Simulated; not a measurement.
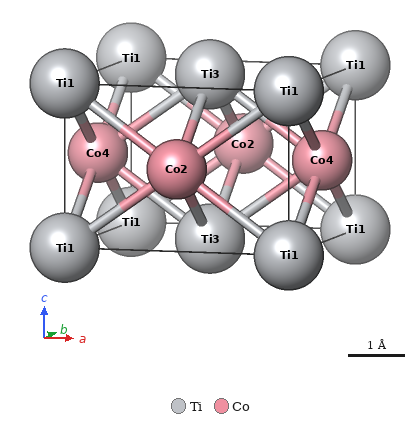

**Figure 1.** The structure as given in the input (ball-and-stick view of the cell of the calculation, seen slightly off an axis; atoms are numbered from 1 in the order of the input). Near neighbours in the crystal (not all of them lie inside the picture): Ti has 8 Co at 2.59 Å; Co has 8 Ti at 2.59 Å.

## What a change does: single-point calculation on TiCo

System: TiCo (Pm-3m, 4 atoms in the cell).
Method of run 1: DFT PBE, scalar-relativistic, plane waves, PAW, spin-polarised.

The structure derives from a Materials Project entry. Text and figures count atoms from 1; the logs count them from 0 in places.

### The input, run 1
```yaml
crystal:
  lattice:
    - [0.0, 2.98611099, 2.98611099]
    - [0.0, -2.98611099, 2.98611099]
    - [2.98611099, 0.0, 0.0]
  atoms:
    - { symbol: Ti, position: [0.0, 0.0, 0.0] }
    - { symbol: Co, position: [0.5, 0.0, 0.5], spin: 1.5 }
    - { symbol: Ti, position: [0.5, 0.5, 0.0] }
    - { symbol: Co, position: [1.0, 0.5, 0.5], spin: -1.5 }
basis:
  ecutwfc: 420
  ecutrho_ratio: 4
kpoints:
  mp_grid: { grid: [8, 8, 12] }
hamiltonian:
  xc: pbe
scf:
  occupations: { method: gaussian, width: 0.05 }
  lower_state_search: "off"
output:
  forces: true
  stress: true
  eigenvalues: true
  populations: true
magnetization:
  spin_polarized: true
```

Launched with:
```bash
dft run input.yaml --threads 2 --pin off --max-ram 5120MiB --backend cpu --events-out ev --progress --plain --runs-dir out
```

Hardware: 2 threads of AMD EPYC (Zen 3), 189 GiB of memory available, shared host.

### Output, shortened to warnings, some set-up lines, iterations and results (run 1)
```
Basis set: ecut = 420 eV, 1021 PW (Γ), exchange–correlation on 60×60×40 points (8 copies of the dense FFT grid, shifted against one another)
Symmetry: 16 space group operations
k-points: 105 of 768
Initial density: superposition of atomic densities (chi_scale 0.1, normalization cell)
[...]
SCF iter   1: F=—  HF=-15255.250059 eV  |F-HF|=—  |Δ(HF+E_count)|=         —  Δρ=1.19e-1 (↑1.19e-1 ↓1.19e-1)  dr2=2.27e1  dr2_m=2.63e0  M=0.000 μB ∫|m|=1.150 μB  β_m=0.30  …
SCF iter   2: F=—  HF=-15254.527218 eV  |F-HF|=—  |Δ(HF+E_count)|=   7.23e-1  Δρ=1.19e-1 (↑1.19e-1 ↓1.19e-1)  dr2=1.88e1  dr2_m=9.15e-2  M=0.000 μB ∫|m|=2.176 μB  β_m=0.30  …
SCF iter   3: F=—  HF=-15253.469118 eV  |F-HF|=—  |Δ(HF+E_count)|=    1.06e0  Δρ=4.35e-2 (↑4.35e-2 ↓4.35e-2)  dr2=2.87e0  dr2_m=5.00e-1  M=0.000 μB ∫|m|=1.555 μB  β_m=0.30  …
SCF iter   4: F=—  HF=-15253.282934 eV  |F-HF|=—  |Δ(HF+E_count)|=   1.86e-1  Δρ=3.63e-2 (↑3.63e-2 ↓3.63e-2)  dr2=2.56e0  dr2_m=2.60e-2  M=0.000 μB ∫|m|=1.966 μB  β_m=0.30  …
SCF iter   5: F=—  HF=-15253.236572 eV  |F-HF|=—  |Δ(HF+E_count)|=   4.64e-2  Δρ=2.87e-2 (↑2.87e-2 ↓2.87e-2)  dr2=1.15e0  dr2_m=1.80e-1  M=0.000 μB ∫|m|=1.603 μB  β_m=0.30  …
[... 11 lines ...]
SCF iter  17: F=-15253.184926 eV  HF=-15253.184926 eV  |F-HF|=2.41e-8  |Δ(HF+E_count)|=   1.78e-7  Δρ=4.84e-6 (↑4.84e-6 ↓4.84e-6)  dr2=3.51e-8  dr2_m=7.60e-10  M=0.000 μB …
SCF iter  18: F=-15253.184926 eV  HF=-15253.184926 eV  |F-HF|=4.41e-8  |Δ(HF+E_count)|=   2.25e-9  Δρ=5.20e-6 (↑5.20e-6 ↓5.20e-6)  dr2=4.87e-8  dr2_m=2.63e-10  M=0.000 μB …
SCF iter  19: F=-15253.184915 eV  HF=-15253.184927 eV  |F-HF|=1.24e-5  |Δ(HF+E_count)|=   6.97e-7  Δρ=8.71e-5 (↑8.71e-5 ↓8.71e-5)  dr2=1.36e-5  dr2_m=2.01e-7  M=0.000 μB …
SCF iter  20: F=-15253.184926 eV  HF=-15253.184926 eV  |F-HF|=7.95e-10  |Δ(HF+E_count)|=   7.00e-7  Δρ=8.84e-7 (↑8.84e-7 ↓8.84e-7)  dr2=9.78e-10  dr2_m=8.97e-11  M=0.000 μB …
SCF 1 converged in 20 iterations: F = -15253.184926 eV  dr2 = 9.78e-10
SCF converged after 20 iterations
an eigenvalue changed by more than its tolerance at an iteration that met the thresholds in force, so the SCF went on 2 times, its first undamped step at iteration 18: the last check found none over its tolerance
Magnetization: 0.0000 μB (29.0000 up, 29.0000 down)
Absolute magnetization: 1.5864 μB (∫|ρ↑−ρ↓|, with the PAW one-centre terms)
Spin contamination: 0.6319 ħ² per cell (⟨S²⟩ above its minimum at these occupations)
Per-site moments (μB) at R_I (Å): [(1.4103495618478126e-17, 1.0667447900422087), (0.7221544787041626, 1.0667447900422087), (-2.1884697613980752e-17, 1.0667447900422087), (-0.7221544787041626, 1.0667447900422087)]
Free energy (F): -15253.184926 eV
Harris-Foulkes:  -15253.184926 eV  (|F-HF|=7.95e-10)
Internal energy: -15253.179390 eV  (E = F + TS)
E sigma→0 (E₀):  -15253.182158 eV
Entropy (-TS):   -0.005537 eV (-1.384 meV/atom)
Fermi energy:    16.617772 eV
--- Per-component energies (eV) ---
  E_band       = -807.631867
  E_kinetic    = 1458.842500
  E_local      = -7770.139540  (includes V_loc(G=0)·N_el)
  E_nonlocal   = 920.529425
  E_hartree    = 3281.045537
  E_xc         = -515.259250
  E_vxc        = -657.334559  (∫ρ·V_xc dr)
  E_paw        = -5126.099535  (= ΣΔE_a)
  E_vpaw       = -1321.623823  (= ΣTr[D̂ρ^β])
  E_aug_tail   = 0.000352  (compensation charges beyond the density's cutoff)
  E_ewald      = -7502.098879
  E_smearing   = -0.005537  (= −TS)
  E_closure    = -0.000000  (closes the sum)
  Σ components = -15253.184926   (vs F -15253.184926, Δ=0.00e0)
--- Forces (eV/Å), atoms counted from 1 ---
  atom   1  Ti     0.00000000     0.00000000     0.00000000
  atom   2  Co     0.00000000     0.00000000    -0.00000000
  atom   3  Ti     0.00000000     0.00000000     0.00000000
  atom   4  Co     0.00000000    -0.00000000    -0.00000000
  max |Σ_I F_I| component: 2.38e-28 eV/Å
--- Stress (GPa, compression-positive) ---
       -2.576720       0.000000      -0.000000
        0.000000      -0.507716      -0.000000
       -0.000000       0.000000      -0.507716
  P = ⅓ Tr σ = -1.1974 GPa (-11.974 kbar)
--- Löwdin populations: 4 sites ---
  site symbol       q [e]    m [muB]
     0     Ti     11.8136    -0.0000
     1     Co     16.8334     0.7002
     2     Ti     11.8136    -0.0000
     3     Co     16.8334    -0.7002
  spilling = 0.012170 (of n_electrons = 58.000000)
```

For run 2 the input was changed thus:
```diff
-    - { symbol: Co, position: [1.0, 0.5, 0.5], spin: -1.5 }
+    - { symbol: Co, position: [1.0, 0.5, 0.5], spin: 1.5 }
```

Predict how the results change.

With the same functional and potentials, run 2 lies 16.4 meV per atom lower. The net moment of the cell goes from 0.00 to 1.79 μB. The pressure goes from −1.20 to −0.15 GPa. The SCF takes 25 iterations against 20. On the same kind of shared host run 2 took about 1.8 times as long.

### Output, shortened to warnings, some set-up lines, iterations and results (run 2)
```
Basis set: ecut = 420 eV, 1021 PW (Γ), exchange–correlation on 60×60×40 points (8 copies of the dense FFT grid, shifted against one another)
Symmetry: 32 space group operations
k-points: 105 of 768
Initial density: superposition of atomic densities (chi_scale 0.1, normalization cell)
[...]
SCF iter   1: F=—  HF=-15255.243775 eV  |F-HF|=—  |Δ(HF+E_count)|=         —  Δρ=1.55e-1 (↑5.81e-2 ↓1.55e-1)  dr2=2.22e1  dr2_m=2.49e0  M=0.981 μB ∫|m|=1.293 μB  β_m=0.30  …
SCF iter   2: F=—  HF=-15254.568556 eV  |F-HF|=—  |Δ(HF+E_count)|=   6.75e-1  Δρ=1.18e-1 (↑1.18e-1 ↓1.14e-1)  dr2=1.76e1  dr2_m=9.44e-2  M=1.781 μB ∫|m|=2.468 μB  β_m=0.30  …
SCF iter   3: F=—  HF=-15253.497076 eV  |F-HF|=—  |Δ(HF+E_count)|=    1.07e0  Δρ=4.69e-2 (↑2.69e-2 ↓4.69e-2)  dr2=2.51e0  dr2_m=3.46e-1  M=1.409 μB ∫|m|=1.825 μB  β_m=0.30  …
SCF iter   4: F=—  HF=-15253.319808 eV  |F-HF|=—  |Δ(HF+E_count)|=   1.77e-1  Δρ=3.52e-2 (↑2.96e-2 ↓3.52e-2)  dr2=2.03e0  dr2_m=3.10e-2  M=1.785 μB ∫|m|=2.273 μB  β_m=1.00  …
SCF iter   5: F=—  HF=-15253.272049 eV  |F-HF|=—  |Δ(HF+E_count)|=   4.78e-2  Δρ=2.80e-2 (↑9.94e-3 ↓2.80e-2)  dr2=7.43e-1  dr2_m=7.84e-2  M=1.531 μB ∫|m|=1.997 μB  β_m=0.30  …
[... 16 lines ...]
SCF iter  22: F=—  HF=-15253.250542 eV  |F-HF|=—  |Δ(HF+E_count)|=   8.26e-7  Δρ=7.75e-5 (↑2.63e-5 ↓7.75e-5)  dr2=4.17e-6  dr2_m=4.49e-7  M=1.790 μB ∫|m|=2.190 μB  β_m=0.68  …
SCF iter  23: F=-15253.250542 eV  HF=-15253.250542 eV  |F-HF|=5.29e-8  |Δ(HF+E_count)|=   6.21e-8  Δρ=9.43e-6 (↑2.23e-6 ↓9.43e-6)  dr2=5.66e-8  dr2_m=8.94e-9  M=1.789 μB …
SCF iter  24: F=-15253.250542 eV  HF=-15253.250542 eV  |F-HF|=1.19e-7  |Δ(HF+E_count)|=   1.42e-8  Δρ=1.16e-5 (↑7.23e-6 ↓1.16e-5)  dr2=1.45e-7  dr2_m=3.38e-9  M=1.789 μB …
SCF iter  25: F=-15253.250542 eV  HF=-15253.250542 eV  |F-HF|=2.22e-9  |Δ(HF+E_count)|=   4.91e-9  Δρ=1.70e-6 (↑1.70e-6 ↓1.05e-6)  dr2=3.47e-9  dr2_m=1.29e-10  M=1.789 μB …
SCF 1 converged in 25 iterations: F = -15253.250542 eV  dr2 = 3.47e-9
SCF converged after 25 iterations
an eigenvalue changed by more than its tolerance at an iteration that met the thresholds in force, so the SCF went on 1 time: the last check found none over its tolerance
Magnetization: 1.7894 μB (29.8947 up, 28.1053 down)
Absolute magnetization: 2.2022 μB (∫|ρ↑−ρ↓|, with the PAW one-centre terms)
Spin contamination: 0.1419 ħ² per cell (⟨S²⟩ above its minimum at these occupations)
Per-site moments (μB) at R_I (Å): [(-0.022833729191793637, 1.0667447900422087), (0.9876085261840378, 1.0667447900422087), (-0.02283372919179367, 1.0667447900422087), (0.9876085261840382, 1.0667447900422087)]
Free energy (F): -15253.250542 eV
Harris-Foulkes:  -15253.250542 eV  (|F-HF|=2.22e-9)
Internal energy: -15253.246382 eV  (E = F + TS)
E sigma→0 (E₀):  -15253.248462 eV
Entropy (-TS):   -0.004160 eV (-1.040 meV/atom)
Fermi energy:    16.683686 eV
--- Per-component energies (eV) ---
  E_band       = -810.163520
  E_kinetic    = 1458.336954
  E_local      = -7766.187179  (includes V_loc(G=0)·N_el)
  E_nonlocal   = 919.644486
  E_hartree    = 3277.869944
  E_xc         = -515.360577
  E_vxc        = -657.460389  (∫ρ·V_xc dr)
  E_paw        = -5125.451480  (= ΣΔE_a)
  E_vpaw       = -1320.235764  (= ΣTr[D̂ρ^β])
  E_aug_tail   = 0.000350  (compensation charges beyond the density's cutoff)
  E_ewald      = -7502.098879
  E_smearing   = -0.004160  (= −TS)
  E_closure    = 0.000000  (closes the sum)
  Σ components = -15253.250542   (vs F -15253.250542, Δ=0.00e0)
--- Forces (eV/Å), atoms counted from 1 ---
  atom   1  Ti     0.00000000    -0.00000000    -0.00000000
  atom   2  Co     0.00000000    -0.00000000     0.00000000
  atom   3  Ti     0.00000000     0.00000000     0.00000000
  atom   4  Co     0.00000000     0.00000000    -0.00000000
  max |Σ_I F_I| component: 7.45e-29 eV/Å
--- Stress (GPa, compression-positive) ---
       -0.455927       0.000000       0.000000
        0.000000      -0.001230      -0.000000
        0.000000      -0.000000      -0.001230
  P = ⅓ Tr σ = -0.1528 GPa (-1.528 kbar)
--- Löwdin populations: 4 sites ---
  site symbol       q [e]    m [muB]
     0     Ti     11.8321    -0.0339
     1     Co     16.8084     0.9731
     2     Ti     11.8321    -0.0339
     3     Co     16.8084     0.9731
  spilling = 0.012396 (of n_electrons = 58.000000)
```

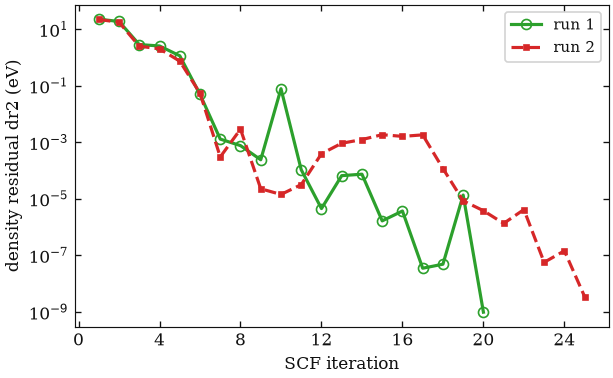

**Figure 2.** Convergence of the two runs: density residual dr2 against the SCF iteration. Run 1 takes 20 iterations in all, and run 2 takes 25.

### The two runs side by side

| quantity | run 1 | run 2 |
| --- | --- | --- |
| outcome | converged | converged |
| free energy per atom (eV) | −3813.2962 | −3813.3126 |
| energy per atom, smearing taken to zero (eV) | −3813.2955 | −3813.3121 |
| gap on the mesh (eV) | 0.00 | 0.00 |
| net moment of the cell (μB) | 0.00 | 1.79 |
| absolute moment of the cell (μB) | 1.59 | 2.20 |
| pressure (GPa) | −1.20 | −0.15 |
| largest force (eV/Å) | 0.000 | 0.000 |
| SCF iterations | 20 | 25 |
| irreducible k-points | 105 | 105 |
| plane waves at Γ | 1021 | 1021 |
| wall time (shared host) | 38 s | 68 s |
